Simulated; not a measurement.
# PdS₂ monolayer from above and from the side

PdS₂ monolayer; a = 5.503 Å and b = 5.402 Å in the plane. The picture shows the structure after relaxing cell and atoms with PBEsol.

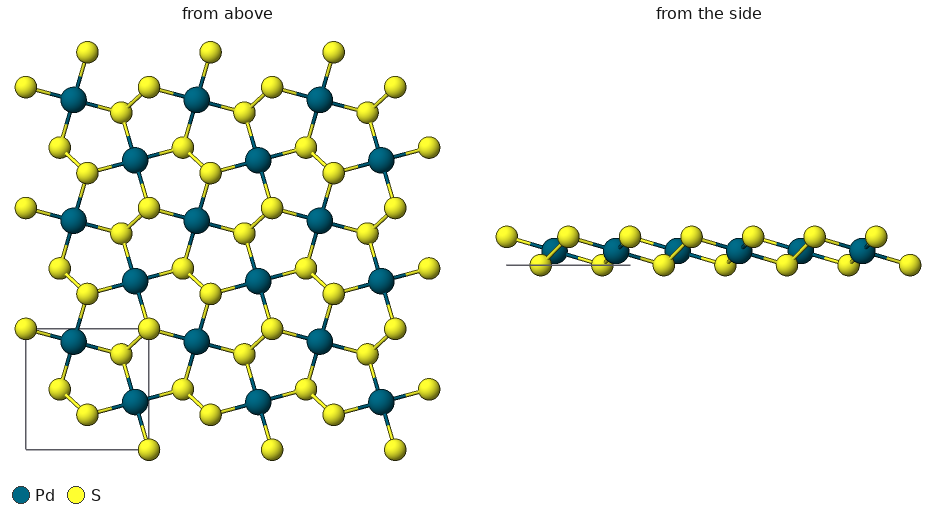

From bottom to top the planes hold S, Pd, S, and the layer measures 1.26 Å from the lowest to the highest nuclei. Each Pd has four S neighbours, 2.30–2.31 Å away, in a flat square.

Cost of the run (cell relaxation, PBEsol, PdS2, 6 atoms, k-mesh 6×6×1, cutoff 420 eV): 35 s of wall time on 4 threads of Arm Neoverse V1, shared host.
